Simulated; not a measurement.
**Single-point calculation of ThGe**

System: ThGe (Fm-3m, 2 atoms in the cell).
Method: DFT LDA, scalar-relativistic, plane waves, PAW, no spin polarisation.

The structure derives from an entry of the Crystallography Open Database. It belongs to a series of runs on one base structure; here: volume × 1.020.

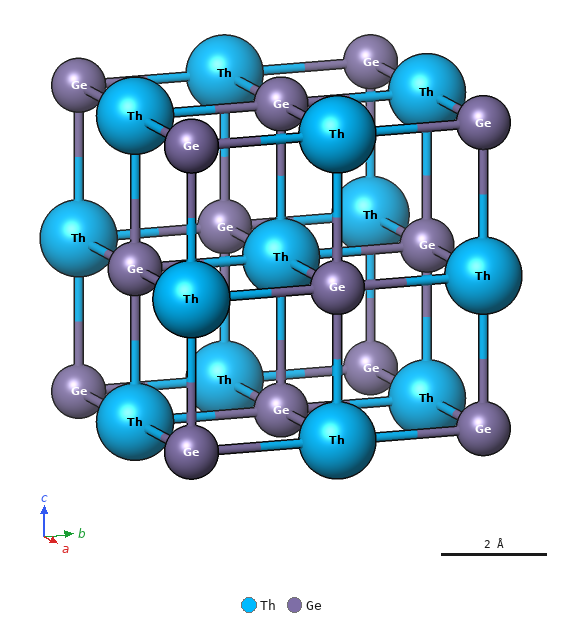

*The structure as given in the input (ball-and-stick view of the cell 4 times as large as that of the calculation, set on its symmetry axes, seen slightly off an axis).*

Near neighbours in the crystal (not all of them lie inside the picture): Th has 6 Ge at 3.01 Å; Ge has 6 Th at 3.01 Å.

**Input file**
```yaml
crystal:
  lattice:
    - [0.0, 3.0076132586, 3.0076132586]
    - [3.0076132586, 0.0, 3.0076132586]
    - [3.0076132586, 3.0076132586, 0.0]
  atoms:
    - { symbol: Th, position: [0.5, 0.5, 0.5] }
    - { symbol: Ge, position: [0.0, 0.0, 0.0] }
basis:
  ecutwfc: 420
  ecutrho_ratio: 4
kpoints:
  mp_grid: { grid: [10, 10, 10] }
hamiltonian:
  xc: lda
scf:
  occupations: { method: gaussian, width: 0.05 }
output:
  forces: true
  stress: true
  eigenvalues: true
```

Launched with:
```bash
dft run input.yaml --threads 4 --pin off --max-ram 4096MiB --backend cpu --events-out ev --progress --plain --runs-dir out
```

**What the program printed**
```
Engine: dft, aarch64-unknown-linux-gnu
Pseudopotentials: kind: paw
Pseudopotential: Th, paw, valence charge 12, recommended cutoff 420 eV (normal), Th.paw
Pseudopotential: Ge, paw, valence charge 14, recommended cutoff 420 eV (normal), Ge.paw
Functional definition: SPW92
  exchange = slater_x
  correlation = pw_c
Crystal: 2 atoms, lattice volume = 54.412 Å³
Basis set: ecut = 420 eV, 1067 PW (Γ)
Bands: 17, of which v1, the nominal top of the filled ones, is band 13 counted from 1 (12 counted from 0)
Symmetry: 48 space group operations
Space group: Fm-3m (ITA 225), of the structure as read, at distance tolerance 3.8e-5 Å
k-points: 47 of 1000
Non-local potential: Th, projectors of the file, l = 0: 3, l = 1: 2, l = 2: 2, l = 3: 3
Non-local potential: Ge, projectors of the file, l = 0: 2, l = 1: 2, l = 2: 3, l = 3: 1
PAW form: soft (Blöchl's): semilocal exchange-correlation on the pseudo side does not see the compensation charge
PAW frozen core: Th, regenerated for the run's functional, and the local potential with it (the file was generated under x = pbe(κ = 0.804, μ = 0.2195149727645171), c = pbe(β = 0.06672455060314922))
PAW frozen core: Ge, regenerated for the run's functional, and the local potential with it (the file was generated under x = pbe(κ = 0.804, μ = 0.2195149727645171), c = pbe(β = 0.06672455060314922))
PAW one-centre angular grid: Th, 590 points (default); XC on 64 Gauss nodes
PAW one-centre angular grid: Ge, 590 points (default); XC on 64 Gauss nodes
Initial density: superposition of atomic densities (neutral atoms: chi_scale 0, normalization atom), corrected by the library's trained network
Initial wavefunctions: pseudopotential atomic-orbital guess
Functional: x = slater, c = lda
SCF iter   1: F=—  HF=-17089.593797 eV  |F-HF|=—  |Δ(HF+E_count)|=         —  Δρ=4.21e-3  dr2=8.25e-3  ethr=1.77e-3  ⟨swp⟩=4.0  Hψ=3250  notcnv=0
preconditioner: auto → none  [insulator: Δε(μ)=0.105 eV  Ē_g=16.828 eV  σ=0.050 eV  W_gap=0.86  n_scr=14 (ndim 8)  ℏωp=24.7 eV  f_vac=0.000  D(μ)=0.30/eV (n_scr^D=0)  ε∞_Penn≈3.1]
SCF iter   2: F=—  HF=-17089.590305 eV  |F-HF|=—  |Δ(HF+E_count)|=   3.49e-3  Δρ=1.68e-3  dr2=7.79e-4  ethr=3.17e-5  ⟨swp⟩=2.0  Hψ=1496  notcnv=0
SCF iter   3: F=—  HF=-17089.590107 eV  |F-HF|=—  |Δ(HF+E_count)|=   1.98e-4  Δρ=7.02e-4  dr2=1.71e-4  ethr=3.00e-6  ⟨swp⟩=2.0  Hψ=1598  notcnv=0
SCF iter   4: F=—  HF=-17089.590077 eV  |F-HF|=—  |Δ(HF+E_count)|=   3.03e-5  Δρ=2.58e-4  dr2=1.58e-5  ethr=6.58e-7  ⟨swp⟩=2.0  Hψ=994  notcnv=0
SCF iter   5: F=—  HF=-17089.590080 eV  |F-HF|=—  |Δ(HF+E_count)|=   3.33e-6  Δρ=2.33e-5  dr2=2.49e-7  ethr=6.09e-8  ⟨swp⟩=1.9  Hψ=970  notcnv=0
SCF iter   6: F=-17089.590080 eV  HF=-17089.590080 eV  |F-HF|=1.68e-9  |Δ(HF+E_count)|=   1.07e-7  Δρ=5.33e-6  dr2=9.00e-9  ethr=3.85e-10  ⟨swp⟩=6.0  Hψ=3814  notcnv=0
SCF 1 converged in 6 iterations: F = -17089.590080 eV  dr2 = 9.00e-9
  greatest PAW one-centre occupation: 0.998 electrons in one spin orbital (limit 2), on the Ge atom at site 1 (counted from 0), in its partial waves of l = 2
SCF converged after 6 iterations
Free energy (F): -17089.590080 eV
Harris-Foulkes:  -17089.590080 eV  (|F-HF|=1.68e-9)
Internal energy: -17089.589685 eV  (E = F + TS)
E sigma→0 (E₀):  -17089.589882 eV
Entropy (-TS):   -0.000395 eV (-0.198 meV/atom)
Fermi energy:    12.072211 eV
--- Per-component energies (eV) ---
  E_band       = -126.110538
  E_kinetic    = 336.955965
  E_local      = -2791.384228  (includes V_loc(G=0)·N_el)
  E_nonlocal   = 580.699201
  E_hartree    = 1178.072934
  E_xc         = -462.484384
  E_vxc        = -245.169215  (∫ρ·V_xc dr)
  E_paw        = -13629.498680  (= ΣΔE_a)
  E_vpaw       = -363.360728  (= ΣTr[D̂ρ^β])
  E_aug_tail   = 0.000219  (compensation charges beyond the density's cutoff)
  E_ewald      = -2304.099918
  E_core_change = 2.149205  (= ΣΔE_core)
  E_smearing   = -0.000395  (= −TS)
  E_closure    = 0.000000  (closes the sum)
  Σ components = -17089.590080   (vs F -17089.590080, Δ=0.00e0)
--- Forces (eV/Å), atoms counted from 1 ---
  atom   1  Th     0.00000000     0.00000000     0.00000000
  atom   2  Ge    -0.00000000     0.00000000    -0.00000000
  max |Σ_I F_I| component: 1.64e-30 eV/Å
--- Stress (GPa, compression-positive) ---
       -1.874887       0.000000       0.000000
        0.000000      -1.874887       0.000000
        0.000000      -0.000000      -1.874887
  P = ⅓ Tr σ = -1.8749 GPa (-18.749 kbar)
--- Band table (eV; the first three rows and the last of 47) ---
  k-point 0: bands = ["-27.4356", "-11.2747", "-11.2747", "-11.2425", "-11.2425", "-11.2425", "-5.0029", "-5.0029", "-5.0029", "3.1277", "12.1951", "12.1951", "12.1951", "13.0017", "13.0017", "13.0017", "13.6479"]
  k-point 1: bands = ["-27.4331", "-11.2758", "-11.2758", "-11.2425", "-11.2423", "-11.2423", "-5.0776", "-5.0053", "-5.0053", "3.3163", "11.6360", "11.8897", "11.8897", "12.9242", "13.1327", "13.1327", "13.9563"]
  k-point 2: bands = ["-27.4267", "-11.2788", "-11.2788", "-11.2427", "-11.2417", "-11.2417", "-5.2633", "-5.0115", "-5.0115", "3.8278", "10.5824", "11.3209", "11.3209", "12.8881", "13.4185", "13.4185", "14.3590"]
  k-point 46: bands = ["-27.4022", "-11.2806", "-11.2692", "-11.2423", "-11.2402", "-11.2375", "-5.4406", "-5.3385", "-5.2369", "4.4960", "10.3244", "11.0016", "11.2110", "13.1734", "13.7867", "14.3381", "14.3885"]
```

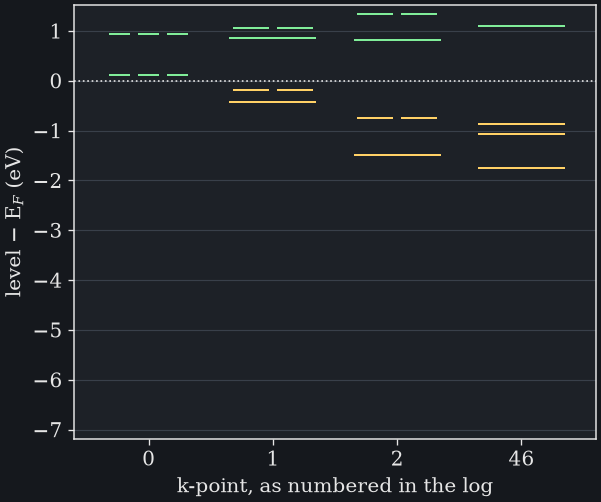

*Kohn–Sham levels near the Fermi level (dotted) at the few k-points that the log prints; levels within 0.02 eV of each other stand side by side.*

The system is metallic on the full mesh.

**Summary**

| quantity | value |
| --- | --- |
| outcome | converged |
| space group (tolerance 0.01 Å) | Fm-3m (225) |
| electrons treated | 26 |
| free energy | −17089.5901 eV |
| Fermi energy | 12.072 eV |
| gap on the k-point mesh | none (metallic) |
| pressure | −1.87 GPa |
| largest force (length of the vector) | under 0.001 eV/Å |
| hardware | 4 threads of Arm Neoverse N1, 98 GiB of memory available, shared host |
| wall time | 1.4 s (CPU time 4.2 s) |
| peak memory | 0.41 GiB |

**Notes**

Spin–orbit coupling is left out, which matters for Th.
